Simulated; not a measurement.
## Charge state −2 of V_Cd in CdSe (P6_3mc)

Aim: the structure, spin and electronic states of V_Cd in CdSe (P6_3mc) with charge −2. The model is a cell of 72 host atoms with 1 Cd taken out.

Main program and level: unnamed code; plane-wave PAW DFT, r2SCAN; relaxation and single points of a defect supercell at fixed charge in a uniform background.

### Step 1. Starting point

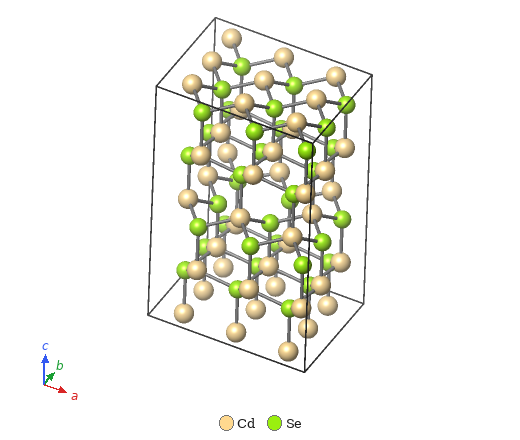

The starting structure, seen slightly off an axis (cadmium orange, selenium green). Some periodic images of atoms are drawn too.

The cell holds 71 atoms: 35 Cd and 36 Se. Its edges and angles: a = 13.023 Å, b = 13.023 Å, c = 14.159 Å, α = 90.0°, β = 90.0°, γ = 120.0°. It derives from CdSe (space group P6_3mc). Nearest the centre at fractional (0.444, 0.556, 0.500): Se12 at 2.66 Å, Se43 at 2.66 Å, Se36 at 2.66 Å, Se38 at 2.66 Å, Cd14 at 4.34 Å, Cd45 at 4.34 Å, Cd37 at 4.34 Å, Cd10 at 4.34 Å. The cell carries charge −2.

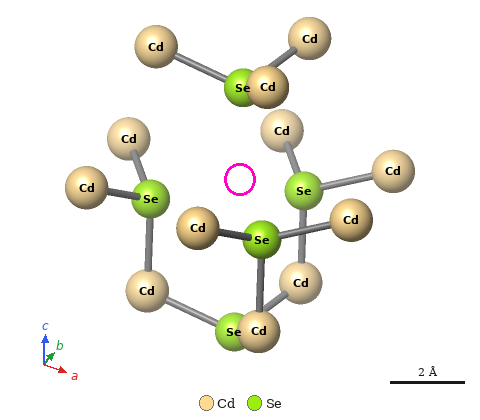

The atoms within 5 Å of the centre. A ring marks the centre wherever it is empty.

Screening for the image-charge correction: ε∞ = (8.02, 8.02, 8.09), ε0 = (11.43, 11.43, 12.09), computed on the host (DFPT, PBEsol, on the r2SCAN cell), and a cell off the functional's own equilibrium shifts the ionic part.

The cell's shortest repeat is 13.0 Å.

### Step 2. Geometry, r2SCAN

Each atom starts 0.05 Å or so off its site in a random direction: a symmetric start keeps its symmetry, and would miss off-centre moves and Jahn–Teller distortions. Forces are taken at one point at (¼, ¼, ¼). The cell holds 2 electrons more than the neutral one, with a uniform background that keeps it neutral on the whole.

The input, qm2.relax/input.yaml:

```yaml
crystal:
  lattice:
    - [13.02269577, 0.0, 0.0]
    - [-6.51134789, 11.27798537, 0.0]
    - [0.0, 0.0, 14.15932736]
  atoms:
    - { symbol: Cd, position: [0.11111111, 0.22222222, 2.861e-05] }
    - { symbol: Cd, position: [0.22222222, 0.11111111, 0.25002861] }
    - { symbol: Se, position: [0.11111111, 0.22222222, 0.18797139] }
    - { symbol: Se, position: [0.22222222, 0.11111111, 0.43797139] }
    - { symbol: Cd, position: [0.11111111, 0.22222222, 0.50002861] }
    - { symbol: Cd, position: [0.22222222, 0.11111111, 0.75002861] }
    - { symbol: Se, position: [0.11111111, 0.22222222, 0.68797139] }
    - { symbol: Se, position: [0.22222222, 0.11111111, 0.93797139] }
    - { symbol: Cd, position: [0.11111111, 0.55555556, 2.861e-05] }
    - { symbol: Cd, position: [0.22222222, 0.44444444, 0.25002861] }
    - { symbol: Se, position: [0.11111111, 0.55555556, 0.18797139] }
    - { symbol: Se, position: [0.22222222, 0.44444444, 0.43797139] }
    - { symbol: Cd, position: [0.11111111, 0.55555556, 0.50002861] }
    - { symbol: Cd, position: [0.22222222, 0.44444444, 0.75002861] }
    - { symbol: Se, position: [0.11111111, 0.55555556, 0.68797139] }
    - { symbol: Se, position: [0.22222222, 0.44444444, 0.93797139] }
    - { symbol: Cd, position: [0.11111111, 0.88888889, 2.861e-05] }
    - { symbol: Cd, position: [0.22222222, 0.77777778, 0.25002861] }
    - { symbol: Se, position: [0.11111111, 0.88888889, 0.18797139] }
    - { symbol: Se, position: [0.22222222, 0.77777778, 0.43797139] }
    - { symbol: Cd, position: [0.11111111, 0.88888889, 0.50002861] }
    - { symbol: Cd, position: [0.22222222, 0.77777778, 0.75002861] }
    - { symbol: Se, position: [0.11111111, 0.88888889, 0.68797139] }
    - { symbol: Se, position: [0.22222222, 0.77777778, 0.93797139] }
    - { symbol: Cd, position: [0.44444444, 0.22222222, 2.861e-05] }
    - { symbol: Cd, position: [0.55555556, 0.11111111, 0.25002861] }
    - { symbol: Se, position: [0.44444444, 0.22222222, 0.18797139] }
    - { symbol: Se, position: [0.55555556, 0.11111111, 0.43797139] }
    - { symbol: Cd, position: [0.44444444, 0.22222222, 0.50002861] }
    - { symbol: Cd, position: [0.55555556, 0.11111111, 0.75002861] }
    - { symbol: Se, position: [0.44444444, 0.22222222, 0.68797139] }
    - { symbol: Se, position: [0.55555556, 0.11111111, 0.93797139] }
    - { symbol: Cd, position: [0.44444444, 0.55555556, 2.861e-05] }
    - { symbol: Cd, position: [0.55555556, 0.44444444, 0.25002861] }
    - { symbol: Se, position: [0.44444444, 0.55555556, 0.18797139] }
    - { symbol: Se, position: [0.55555556, 0.44444444, 0.43797139] }
    - { symbol: Cd, position: [0.55555556, 0.44444444, 0.75002861] }
    - { symbol: Se, position: [0.44444444, 0.55555556, 0.68797139] }
    - { symbol: Se, position: [0.55555556, 0.44444444, 0.93797139] }
    - { symbol: Cd, position: [0.44444444, 0.88888889, 2.861e-05] }
    - { symbol: Cd, position: [0.55555556, 0.77777778, 0.25002861] }
    - { symbol: Se, position: [0.44444444, 0.88888889, 0.18797139] }
    - { symbol: Se, position: [0.55555556, 0.77777778, 0.43797139] }
    - { symbol: Cd, position: [0.44444444, 0.88888889, 0.50002861] }
    - { symbol: Cd, position: [0.55555556, 0.77777778, 0.75002861] }
    - { symbol: Se, position: [0.44444444, 0.88888889, 0.68797139] }
    - { symbol: Se, position: [0.55555556, 0.77777778, 0.93797139] }
    - { symbol: Cd, position: [0.77777778, 0.22222222, 2.861e-05] }
    - { symbol: Cd, position: [0.88888889, 0.11111111, 0.25002861] }
    - { symbol: Se, position: [0.77777778, 0.22222222, 0.18797139] }
    - { symbol: Se, position: [0.88888889, 0.11111111, 0.43797139] }
    - { symbol: Cd, position: [0.77777778, 0.22222222, 0.50002861] }
    - { symbol: Cd, position: [0.88888889, 0.11111111, 0.75002861] }
    - { symbol: Se, position: [0.77777778, 0.22222222, 0.68797139] }
    - { symbol: Se, position: [0.88888889, 0.11111111, 0.93797139] }
    - { symbol: Cd, position: [0.77777778, 0.55555556, 2.861e-05] }
    - { symbol: Cd, position: [0.88888889, 0.44444444, 0.25002861] }
    - { symbol: Se, position: [0.77777778, 0.55555556, 0.18797139] }
    - { symbol: Se, position: [0.88888889, 0.44444444, 0.43797139] }
    - { symbol: Cd, position: [0.77777778, 0.55555556, 0.50002861] }
    - { symbol: Cd, position: [0.88888889, 0.44444444, 0.75002861] }
    - { symbol: Se, position: [0.77777778, 0.55555556, 0.68797139] }
    - { symbol: Se, position: [0.88888889, 0.44444444, 0.93797139] }
    - { symbol: Cd, position: [0.77777778, 0.88888889, 2.861e-05] }
    - { symbol: Cd, position: [0.88888889, 0.77777778, 0.25002861] }
    - { symbol: Se, position: [0.77777778, 0.88888889, 0.18797139] }
    - { symbol: Se, position: [0.88888889, 0.77777778, 0.43797139] }
    - { symbol: Cd, position: [0.77777778, 0.88888889, 0.50002861] }
    - { symbol: Cd, position: [0.88888889, 0.77777778, 0.75002861] }
    - { symbol: Se, position: [0.77777778, 0.88888889, 0.68797139] }
    - { symbol: Se, position: [0.88888889, 0.77777778, 0.93797139] }
  host:
    repeats: [3, 3, 2]
    atoms:
      - { symbol: Cd, position: [0.33333333, 0.66666667, 5.722e-05] }
      - { symbol: Cd, position: [0.66666667, 0.33333333, 0.50005722] }
      - { symbol: Se, position: [0.33333333, 0.66666667, 0.37594278] }
      - { symbol: Se, position: [0.66666667, 0.33333333, 0.87594278] }
total_charge: -2
basis:
  ecutwfc: 500
  xc_grid: 2
hamiltonian:
  xc: r2scan
  pseudopotentials: { kind: paw, paw: { folder: soft_1 } }
kpoints:
  mp_grid: { grid: [1, 1, 1], shift: [0.25, 0.25, 0.25] }
scf:
  occupations: { method: fixed }
  max_iter: 100
output:
  forces: true
  charged_corrections:
    epsilon: [8.02, 8.02, 8.09]
    static_epsilon: [11.43, 11.43, 12.09]
    defect_position: [0.444444, 0.555556, 0.500029]
relax:
  f_tol: 0.02
  max_steps: 80
  random_displacement: { amplitude: 0.05, seed: 158 }
checkpoint:
  write: "../qm2.relax.run"
  compress: false
  write_wavefunctions: true
  write_every: 100000
```

The run is started by

```bash
$ dft run input.yaml --threads 6 --pin off --max-ram 37683MiB --backend cuda --events-out ev --progress --plain --runs-dir out
```

Numbers of over 12 decimals in the logs are rounded to 6 here.

The program printed:

```text
[... repeated set-up lines and file paths are left out, and long positions are rounded to six places ...]
Engine: dft, x86_64-unknown-linux-gnu
Pseudopotentials: kind: paw
Pseudopotential: Cd, paw, valence charge 20, recommended cutoff 500 eV (meta_gga), soft_1/Cd.paw
Pseudopotential: Se, paw, valence charge 16, recommended cutoff 500 eV (meta_gga), soft_1/Se.paw
Functional definition: r2SCAN
  parameter k0 = 0.174
  parameter k1 = 0.065
  parameter a1 = 4.9479
  exchange = r2scan_x(k0 = k0, k1 = k1, a1 = a1)
  correlation = r2scan_c
device memory: the entry about to start is reckoned to put 10.9 GiB on a device that reports 54.3 GiB free
GPU FFT provider: cuFFT
GPU libraries: cuBLAS 13.8.2, cuFFT 12.4.0, cuSOLVER 12.3.4
Crystal: 71 atoms, lattice volume = 2079.577 Å³
Basis set: ecut = 500 eV, 52785 PW (Γ), exchange–correlation on 192×192×216 points (8 copies of the dense FFT grid, shifted against one another)
Bands: 767, of which v1, the nominal top of the filled ones, is band 639 counted from 1 (638 counted from 0)
Symmetry: 1 space group operations
k-points: 1
Non-local potential: Cd, projectors of the file, l = 0: 3, l = 1: 2, l = 2: 2, l = 3: 1
Non-local potential: Se, projectors of the file, l = 0: 2, l = 1: 2, l = 2: 3, l = 3: 1
PAW form: soft (Blöchl's): semilocal exchange-correlation on the pseudo side does not see the compensation charge
PAW frozen core: Cd, regenerated for the run's functional (the file was generated under x = pbe(κ = 0.804, μ = 0.219515), c = pbe(β = 0.066725))
PAW frozen core: Se, regenerated for the run's functional (the file was generated under x = pbe(κ = 0.804, μ = 0.219515), c = pbe(β = 0.066725))
PAW one-centre angular grid: Cd, 590 points (default); XC on 160 Gauss nodes
PAW one-centre angular grid: Se, 590 points (default); XC on 160 Gauss nodes
Initial density: superposition of atomic densities (chi_scale 0.1, normalization cell, long waves kept (reshape's long-wave potential 0.25 eV rms))
Initial wavefunctions: pseudopotential atomic-orbital guess
GPU buffer pool allocated for 995328 grid points (all kernels)
GPU transforms: local potential and band sums: pruned to the plane-wave sphere, on 96×96×108
Functional: x = r2scan, c = r2scan; τ floored in thin density (d = 2e-4 eV/Å³)
SCF iter   1: F=—  HF=-486652.258024 eV  |F-HF|=—  |Δ(HF+E_count)|=         —  Δρ=4.91e-2  dr2=4.51e1  dr2_τ=1.08e-1  ethr=3.10e-3  ⟨swp⟩=5.0  Hψ=2096  notcnv=0  defer=125
preconditioner: auto → Resta (q_TF=auto, 2.516 Å⁻¹)  ε∞=3.5  [insulator: Δε(μ)=1.668 eV  Ē_g=13.020 eV  n_scr=562 (ndim 8)  ℏωp=20.6 eV  f_vac=0.178  ε∞_Penn≈3.5]
SCF iter   2: F=—  HF=-486640.607031 eV  |F-HF|=—  |Δ(HF+E_count)|=    1.17e1  Δρ=2.09e-2  dr2=6.01e0  dr2_τ=4.21e-1  ethr=3.10e-3  ⟨swp⟩=2.0  Hψ=1139  notcnv=0  defer=125
SCF iter   3: F=—  HF=-486639.613980 eV  |F-HF|=—  |Δ(HF+E_count)|=   9.93e-1  Δρ=8.19e-3  dr2=9.02e-1  dr2_τ=8.54e-3  ethr=4.70e-4  ⟨swp⟩=2.0  Hψ=1132  notcnv=0  defer=125
SCF iter   4: F=—  HF=-486639.571089 eV  |F-HF|=—  |Δ(HF+E_count)|=   4.29e-2  Δρ=1.23e-3  dr2=5.93e-2  dr2_τ=8.27e-4  ethr=7.06e-5  ⟨swp⟩=2.0  Hψ=1354  notcnv=0  defer=125
SCF iter   5: F=—  HF=-486639.580913 eV  |F-HF|=—  |Δ(HF+E_count)|=   9.82e-3  Δρ=5.73e-4  dr2=7.77e-3  dr2_τ=3.90e-4  ethr=4.64e-6  ⟨swp⟩=2.0  Hψ=1144  notcnv=0  defer=126
SCF iter   6: F=—  HF=-486639.599826 eV  |F-HF|=—  |Δ(HF+E_count)|=   1.89e-2  Δρ=1.97e-4  dr2=1.09e-3  dr2_τ=2.27e-5  ethr=6.08e-7  ⟨swp⟩=2.0  Hψ=1144  notcnv=0  defer=126
SCF iter   7: F=—  HF=-486639.600489 eV  |F-HF|=—  |Δ(HF+E_count)|=   6.63e-4  Δρ=4.43e-5  dr2=5.55e-5  dr2_τ=1.13e-6  ethr=8.53e-8  ⟨swp⟩=2.0  Hψ=962  notcnv=0  defer=126
SCF iter   8: F=—  HF=-486639.600512 eV  |F-HF|=—  |Δ(HF+E_count)|=   2.28e-5  Δρ=1.84e-5  dr2=1.27e-5  dr2_τ=3.67e-7  ethr=7.82e-10  ⟨swp⟩=4.0  Hψ=2548  notcnv=0
SCF iter   9: F=-486639.600511 eV  HF=-486639.600511 eV  |F-HF|=9.35e-8  |Δ(HF+E_count)|=   7.42e-7  Δρ=4.89e-6  dr2=7.37e-7  dr2_τ=2.42e-8  ethr=7.82e-10  ⟨swp⟩=4.0  Hψ=2373  notcnv=0
SCF 1 converged in 9 iterations: F = -486639.600511 eV  dr2 = 7.37e-7
  greatest PAW one-centre occupation: 1.002 electrons in one spin orbital (limit 2), on the Cd atom at site 28 (counted from 0), in its partial waves of l = 0
relax step   1: F+E_penalty+E_count = -486639.60051121 eV  Δ(F+E_penalty+E_count) = +0.000e0 eV  max|allowed force component| = 9.069e-1 eV/Å  Δτ_max = 0.0000 Å  (9 SCF iters, dr2 threshold 1.00e-5 eV, accepted)
[... the SCF cycles and remarks between the steps are left out from here to the last step ...]
relax step   2: F+E_penalty+E_count = -486640.53497415 eV  Δ(F+E_penalty+E_count) = -9.345e-1 eV  max|allowed force component| = 5.665e-1 eV/Å  Δτ_max = 0.1947 Å  (7 SCF iters, dr2 threshold 5.14e-5 eV, accepted)
relax step   3: F+E_penalty+E_count = -486640.73813369 eV  Δ(F+E_penalty+E_count) = -2.032e-1 eV  max|allowed force component| = 6.545e-2 eV/Å  Δτ_max = 0.1358 Å  (7 SCF iters, dr2 threshold 2.01e-5 eV, accepted)
relax step   4: F+E_penalty+E_count = -486640.74567470 eV  Δ(F+E_penalty+E_count) = -7.541e-3 eV  max|allowed force component| = 2.256e-2 eV/Å  Δτ_max = 0.0312 Å  (8 SCF iters, accepted)
SCF iter   1: F=—  HF=-486640.707084 eV  |F-HF|=—  |Δ(HF+E_count)|=         —  Δρ=3.33e-4  dr2=1.75e-3  dr2_τ=2.13e-2  ethr=1.49e-6  ⟨swp⟩=4.0  Hψ=1786  notcnv=0  defer=126
SCF iter   2: F=—  HF=-486640.718604 eV  |F-HF|=—  |Δ(HF+E_count)|=   1.15e-2  Δρ=1.39e-4  dr2=1.85e-4  dr2_τ=1.95e-5  ethr=1.37e-7  ⟨swp⟩=2.0  Hψ=1493  notcnv=0  defer=126
SCF iter   3: F=—  HF=-486640.746144 eV  |F-HF|=—  |Δ(HF+E_count)|=   2.75e-2  Δρ=5.32e-5  dr2=3.00e-5  dr2_τ=3.37e-6  ethr=1.44e-8  ⟨swp⟩=2.0  Hψ=1276  notcnv=0  defer=124
SCF iter   4: F=—  HF=-486640.746174 eV  |F-HF|=—  |Δ(HF+E_count)|=   2.97e-5  Δρ=1.92e-5  dr2=7.06e-6  dr2_τ=2.19e-7  ethr=2.35e-9  ⟨swp⟩=2.0  Hψ=1276  notcnv=0  defer=124
SCF iter   5: F=—  HF=-486640.746178 eV  |F-HF|=—  |Δ(HF+E_count)|=   4.23e-6  Δρ=6.51e-6  dr2=1.34e-6  dr2_τ=1.86e-8  ethr=5.52e-10  ⟨swp⟩=2.0  Hψ=1276  notcnv=0  defer=126
SCF iter   6: F=—  HF=-486640.746178 eV  |F-HF|=—  |Δ(HF+E_count)|=   1.84e-7  Δρ=3.45e-6  dr2=3.41e-7  dr2_τ=1.58e-9  ethr=1.05e-10  ⟨swp⟩=2.0  Hψ=1255  notcnv=0  defer=126
SCF iter   7: F=-486640.746178 eV  HF=-486640.746178 eV  |F-HF|=1.47e-8  |Δ(HF+E_count)|=   8.73e-9  Δρ=1.44e-6  dr2=5.08e-8  dr2_τ=4.18e-10  ethr=7.82e-12  ⟨swp⟩=4.0  Hψ=2016  notcnv=0
SCF 5 converged in 7 iterations: F = -486640.746178 eV  dr2 = 5.08e-8
relax step   5: F+E_penalty+E_count = -486640.74617813 eV  Δ(F+E_penalty+E_count) = -5.034e-4 eV  max|allowed force component| = 7.697e-3 eV/Å  Δτ_max = 0.0064 Å  (7 SCF iters, accepted)
NSCF: frozen V_eff on 1 k-points
the band table was solved once a step of the walk had ended and its energy, with any forces and stress, was formed, with the checks that follow a solve (3102 applications of the Hamiltonian). They found nothing against the state; [...]
iter 1 solved again at ethr=3.96e-12 eV; its pass at ethr=3.10e-3 eV (dr2=5.06e-8 eV) is discarded
SCF iter   1: F=—  HF=-486640.746178 eV  |F-HF|=—  |Δ(HF+E_count)|=         —  Δρ=1.44e-6  dr2=5.07e-8  dr2_τ=4.17e-10  ethr=3.96e-12  ⟨swp⟩=2.0  Hψ=2770  notcnv=0
SCF iter   2: F=-486640.746178 eV  HF=-486640.746178 eV  |F-HF|=6.40e-10  |Δ(HF+E_count)|=   5.41e-9  Δρ=8.27e-7  dr2=1.74e-8  dr2_τ=6.45e-10  ethr=3.96e-12  ⟨swp⟩=3.0  Hψ=1992  notcnv=0
SCF 6 converged in 2 iterations: F = -486640.746178 eV  dr2 = 1.74e-8
NSCF: frozen V_eff on 1 k-points
the band table was solved once a step of the walk had ended and its energy, with any forces and stress, was formed, with the checks that follow a solve (2360 applications of the Hamiltonian). They found nothing against the state; [...]
SCF converged after 2 iterations
Free energy (F): -486640.746178 eV
Harris-Foulkes:  -486640.746178 eV  (|F-HF|=6.40e-10)
Internal energy: -486640.746178 eV  (E = F + TS)
E sigma→0 (E₀):  -486640.746178 eV
Fermi energy:    6.451778 eV
--- Per-component energies (eV) ---
  E_band       = -33737.173381
  E_kinetic    = 19424.765571
  E_local      = -239092.797844  (includes V_loc(G=0)·N_el)
  E_nonlocal   = -8490.953561
  E_hartree    = 116161.032093
  E_xc         = -8118.779816
  E_vxc        = -11093.259698  (∫ρ·V_xc dr)
  E_paw        = -221377.787664  (= ΣΔE_a)
  E_vpaw       = -27503.054182  (= ΣTr[D̂ρ^β])
  E_aug_tail   = 0.000170  (compensation charges beyond the density's cutoff)
  E_vtau       = 696.062152  (kinetic-family band-sum trace: ∫τ·v_τ [+ j·A + Jᵃ·Aᵃ] dr)
  E_ewald      = -145062.927002
  E_core_change = -83.298126  (= ΣΔE_core)
  E_smearing   = -0.000000  (= −TS)
  E_closure    = -0.000000  (closes the sum)
  E_deformation_potential = -24.694215  (in the stress; not in F)
  Σ components = -486640.746178   (vs F -486640.746178, Δ=0.00e0)
--- Forces (eV/Å), atoms counted from 1 ---
  atom   1  Cd     0.00003642    -0.00081736    -0.00079924
  atom   2  Cd    -0.00263982    -0.00512395    -0.00049072
  [... 7 atoms left out ...]
  atom  10  Cd     0.00059811    -0.00064891    -0.00092010
  [... 1 atom left out ...]
  atom  12  Se    -0.00063771     0.00070112     0.00182713
  [... 1 atom left out ...]
  atom  14  Cd     0.00330551     0.00301094    -0.00111753
  [... 19 atoms left out ...]
  atom  34  Cd     0.00615655    -0.00183688    -0.00325014
  [... 1 atom left out ...]
  atom  36  Se    -0.00457470    -0.00401441     0.00352249
  atom  37  Cd     0.00132668    -0.00462621     0.00520412
  atom  38  Se    -0.00326053     0.00015412     0.00002050
  [... 2 atoms left out ...]
  atom  41  Cd     0.00210279     0.00275034    -0.00283658
  [... 1 atom left out ...]
  atom  43  Se    -0.00212800     0.00161467     0.00348702
  [... 1 atom left out ...]
  atom  45  Cd    -0.00178182    -0.00021170    -0.00090074
  [... 26 atoms left out ...]
  max |Σ_I F_I| component: 1.81e-2 eV/Å
--- Charged-cell corrections in eV (Makov–Payne, q = -2.000 e, ε = [11.430, 11.430, 12.090]) ---
  F (periodic)     = -486640.746178  (uncorrected; the corrections below are reported, never added to it)
  E_corr1          = +0.551102  (monopole, q²α_M/2ε̄L, of the cell on which ε is isotropic)
  F Makov-Payne    = -486640.195076  (F + E_corr1; no measured alignment; for a localised charge, not one spread in a band: unchecked)
  no potential alignment in this run, which stands beside a crystal: run the host's input off dft write-host-input, and read the two finished runs by dft place-levels (neither reads a slab, a wire or a sheet, whose cell leaves a vacuum)
--- Band table (eV) ---
  k-point 0: bands = ["-98.0959", "-98.0952", "-98.0644", "-98.0644", [... 759 left out ...] "14.7850", "14.8182", "14.8654", "14.9011"]
--- Relaxed structure (5 steps of the walk, 5 accepted, 0 SCFs on fresh bases) ---
  F+E_penalty+E_count = -486640.74617813 eV   max|allowed force component| = 7.697e-3 eV/Å
  atoms:
    - { symbol: Cd, position: [0.111785, 0.224091, 0.000817] }
    - { symbol: Cd, position: [0.223757, 0.111733, 0.252272] }
    [... 7 atoms left out ...]
    - { symbol: Cd, position: [0.225100, 0.445251, 0.260809] }
    [... 1 atom left out ...]
    - { symbol: Se, position: [0.243512, 0.456579, 0.443750] }
    [... 1 atom left out ...]
    - { symbol: Cd, position: [0.234599, 0.449851, 0.747118] }
    [... 19 atoms left out ...]
    - { symbol: Cd, position: [0.555897, 0.444257, 0.260364] }
    [... 1 atom left out ...]
    - { symbol: Se, position: [0.546986, 0.453173, 0.443217] }
    - { symbol: Cd, position: [0.550577, 0.449887, 0.746685] }
    - { symbol: Se, position: [0.445005, 0.555193, 0.673744] }
    [... 2 atoms left out ...]
    - { symbol: Cd, position: [0.554953, 0.775007, 0.260876] }
    [... 1 atom left out ...]
    - { symbol: Se, position: [0.543764, 0.756840, 0.443785] }
    [... 1 atom left out ...]
    - { symbol: Cd, position: [0.550419, 0.765561, 0.747134] }
    [... 26 atoms left out ...]
```

Wall time 23 s (1 × NVIDIA H100 80GB HBM3 with 6 threads of AMD EPYC 7R13 (Zen 3), shared host); peak memory 4 GiB; 30 s of CPU time.

(Continued in part 2 of 2.)

[Logs are printed without paths, hosts, clocks, repeated set-up lines and the standing remarks that a program may print on its own settings, such as how far it seeks lower states.]

[Hosts, paths, dates, database ids (printed as entryN), source tags and the programs' standing remarks are cut or masked in the printed files.]

[A defect's name tells the site on which it was built; relaxed atoms can leave that site.]

[For some hosts the program warned that the k-mesh of the response run may be too coarse for force constants and the static dielectric constant; such warnings are not shown here.]
